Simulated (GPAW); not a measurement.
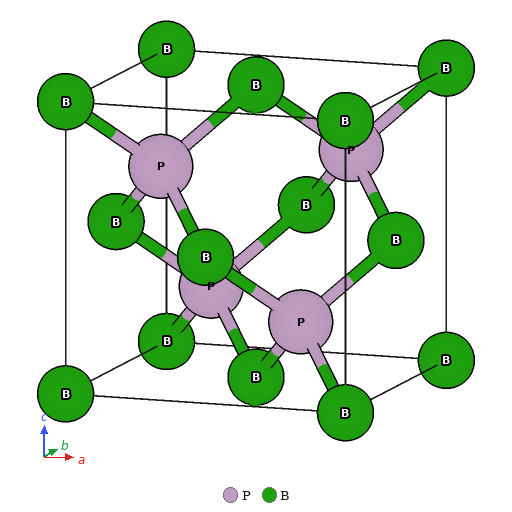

System: BP, space group F-43m (No. 216). The picture shows the conventional cell.

Input of the run:
```
import spglib
from ase import Atoms
from ase.eos import EquationOfState
from ase.io import Trajectory, read
from ase.units import GPa
from gpaw import GPAW, PW

atoms = read('BP.cif')
cell, positions, numbers = spglib.find_primitive(
    (atoms.cell[:], atoms.get_scaled_positions(), atoms.numbers), symprec=1e-4)
atoms = Atoms(numbers, cell=cell, scaled_positions=positions, pbc=True)

traj = Trajectory('eos.traj', 'w')
volumes, energies = [], []
for x in [0.94, 0.96, 0.98, 1.0, 1.02, 1.04, 1.06]:
    a = atoms.copy()
    a.set_cell(atoms.cell * x**(1 / 3), scale_atoms=True)
    calc = GPAW(mode=PW(800),
                xc='MGGA_X_TASK+LDA_C_PW',
                kpts={'size': (10, 10, 10), 'gamma': True},
                occupations={'name': 'fermi-dirac', 'width': 0.05},
                nbands=11,
                convergence={'density': 1e-05, 'energy': 1e-05},
                maxiter=150,
                txt=f'eos-{x:.2f}.txt')
    a.calc = calc
    energies.append(a.get_potential_energy(force_consistent=True))
    volumes.append(a.get_volume())
    p = -a.get_stress()[:3].mean() / GPa
    calc.write(f'eos-{x:.2f}.gpw')
    traj.write(a)
    print(f'{x:.2f} {volumes[-1]:10.4f} A^3 {energies[-1]:14.6f} eV {p:9.3f} GPa', flush=True)

v0, e0, B = EquationOfState(volumes, energies, eos='birchmurnaghan').fit()
print(f'V0 = {v0:.4f} A^3, E0 = {e0:.6f} eV, B0 = {B / GPa:.2f} GPa')
```

Run as:
```bash
OMP_NUM_THREADS=1 python run.py
```

Calculation (GPAW 26.7.0): PAW DFT in plane waves, on a grid or in atomic orbitals, no spin polarisation; energies at scaled volumes of the given cell, shape and fractions fixed, counted from the fit's minimum, third-order Birch-Murnaghan fit. Level: TASK.

| setting | value |
| --- | --- |
| k mesh | 10×10×10 |
| occupations | Fermi–Dirac |
| smearing width | 0.05 eV |
| potentials | GPAW PAW data sets (gpaw data 1.2.1) |
| wave cutoff | 800 eV |
| program settings | basis pw |

Describe the result: the energy and pressure against volume. The volume takes the values 10.98, 11.21, 11.45, 11.68, 11.92, 12.15, 12.38 Å³/atom.

A third-order Birch–Murnaghan fit gives V0 = 12.35 Å³/atom, B0 = 149 GPa and B′ = 3.7. The energy falls from 85.06 meV/atom at volume 10.98 Å³/atom to 0.04 meV/atom at 12.38 Å³/atom. The pressure falls from 21.64 GPa at volume 10.98 Å³/atom to −0.51 GPa at 12.38 Å³/atom, and changes sign near 12.34 Å³/atom.

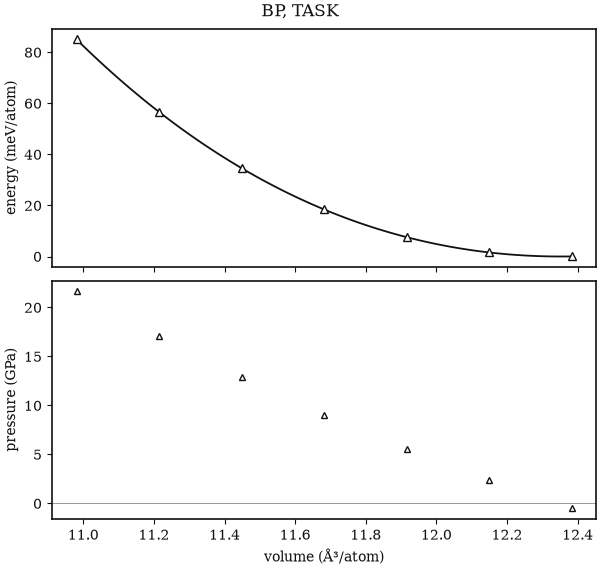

Caveats: the fit and the printed pressures don't fully agree, or the minimum lies near the end of the range.

The TASK equation of state behind this (2 atoms in its input) took 2.8 min of wall time on one thread of Intel Xeon 6975P-C (Granite Rapids). The host was shared, so the time is rough.
